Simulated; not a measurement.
## In$_{2}$H$_{4}$O$_{2}$F$_{2}$ (charge +1): single-point calculation

In$_{2}$H$_{4}$O$_{2}$F$_{2}$, charge +1, multiplicity 2, computed with ROKS wPBEh/STO-3G.

The geometry was changed on purpose from one at this level: PBE0-D4/def2-TZVP.

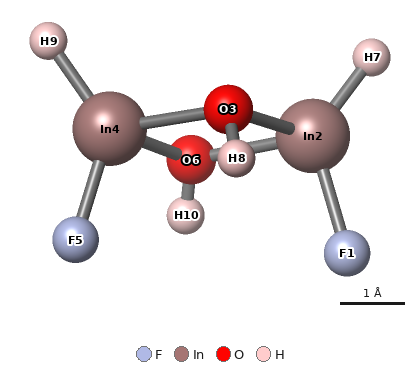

*The input geometry (ball-and-stick view, seen at a tilt; atoms are numbered from 1 in the order of the input). Sticks mark near contacts.*

Bond lengths as drawn: F–In 1.92 to 1.98 Å, H–In 1.64 to 1.71 Å, H–O 0.93 to 1.05 Å and In–O 2.11 to 2.17 Å.

## Key numbers

| quantity | value |
| --- | --- |
| outcome | converged |
| total energy | −318814.9736 eV |
| ⟨S²⟩ | 0.750 |
| SCF solution under orbital rotations | stable |
| hardware | 4 threads of Arm Neoverse V2, 23 GiB of memory available, shared host |
| wall time | 36 s (CPU time 2.3 min) |
| peak memory | 0.53 GiB |

## Input
```yaml
crystal:
  periodic: [false, false, false]
  atoms:
    - {symbol: F, position_ang: [-0.030362, -1.429503, -2.302053]}
    - {symbol: In, position_ang: [1.151948, -0.956224, -0.787450]}
    - {symbol: O, position_ang: [-0.225608, -1.071326, 0.865055]}
    - {symbol: In, position_ang: [-0.700313, 0.966042, 1.149086]}
    - {symbol: F, position_ang: [-2.388930, 1.214145, 0.279980]}
    - {symbol: O, position_ang: [0.623909, 1.134129, -0.544725]}
    - {symbol: H, position_ang: [2.682581, -1.452968, -0.494622]}
    - {symbol: H, position_ang: [-1.097364, -1.538898, 0.503838]}
    - {symbol: H, position_ang: [-0.134699, 1.679511, 2.595407]}
    - {symbol: H, position_ang: [0.203870, 1.480041, -1.297977]}
basis:
  gaussian: {orbitals: STO-3G}
total_charge: 1
magnetization: {spin_polarized: false, initial_magnetization: 1}
hamiltonian: {xc: {name: wPBEh}}
scf: {lower_state_search: full}
```

Launch command:
```bash
dft run in.yaml --threads 4 --pin off --events-out ev --progress --plain --max-ram 11315MiB
```

## The program's output
```
Functional definition: wPBEh
  name "wPBEh"
  cite "Heyd, Scuseria & Ernzerhof, J. Chem. Phys. 118, 8207 (2003) doi:10.1063/1.1564060"
  cite "Krukau, Vydrov, Izmaylov & Scuseria, J. Chem. Phys. 125, 224106 (2006) doi:10.1063/1.2404663"
  cite "Heyd & Scuseria, J. Chem. Phys. 120, 7274 (2004) doi:10.1063/1.1668634"
  cite "Ernzerhof & Perdew, J. Chem. Phys. 109, 3313 (1998) doi:10.1063/1.476928"
  cite "Perdew, Burke & Ernzerhof, Phys. Rev. Lett. 77, 3865 (1996) doi:10.1103/PhysRevLett.77.3865"
  parent pbe
  parameter a = 0.25
  parameter omega = 0.11/bohr
  exchange = wpbe_x - a*pbe_x_sr(omega) + a*exact_x_sr(omega)
  correlation = pbe_c
1093 factors; integrals over basis functions are off by at most 1.1e-4 eV
95 factors; integrals over basis functions are off by at most 1.9e-7 eV
mean field evaluation 1: about -318802.0546 eV, gradient 4.8e1 eV
mean field evaluation 2: about -318801.9913 eV, gradient 4.7e1 eV
mean field evaluation 4: about -318802.7494 eV, gradient 5.8e1 eV
mean field evaluation 8: about -318814.2061 eV, gradient 1.1e1 eV
mean field evaluation 16: about -318814.9730 eV, gradient 1.4e-1 eV
mean field evaluation 32: about -318672.0581 eV, gradient 1.9e2 eV
mean field evaluation 64: about -318814.7528 eV, gradient 1.6e-1 eV
mean field evaluation 96: about -318657.4459 eV, gradient 1.9e2 eV
mean field evaluation 128: about -318676.8488 eV, gradient 1.6e2 eV
mean field evaluation 160: about -318657.5127 eV, gradient 1.7e2 eV
mean field evaluation 192: about -318685.7174 eV, gradient 1.6e2 eV
mean field evaluation 224: about -318660.6763 eV, gradient 1.7e2 eV
mean field evaluation 256: about -318814.8483 eV, gradient 5.2e0 eV
mean field evaluation 288: about -318812.6429 eV, gradient 1.9e1 eV
mean field evaluation 320: about -318810.4437 eV, gradient 2.7e1 eV
mean field -318814.97360996 eV, -11716.2341796154 hartree, gradient 4.0e-6 eV, S^2 0.750000; 18 other end points of the search recorded, 0 dependent functions left out
reference -318814.97363490 eV, -11716.2341805320 hartree; 68, 67 occupied and 10, 11 virtual orbitals, 1093 factors
Total energy: -318814.97363490 eV, -11716.2341805320 hartree
```
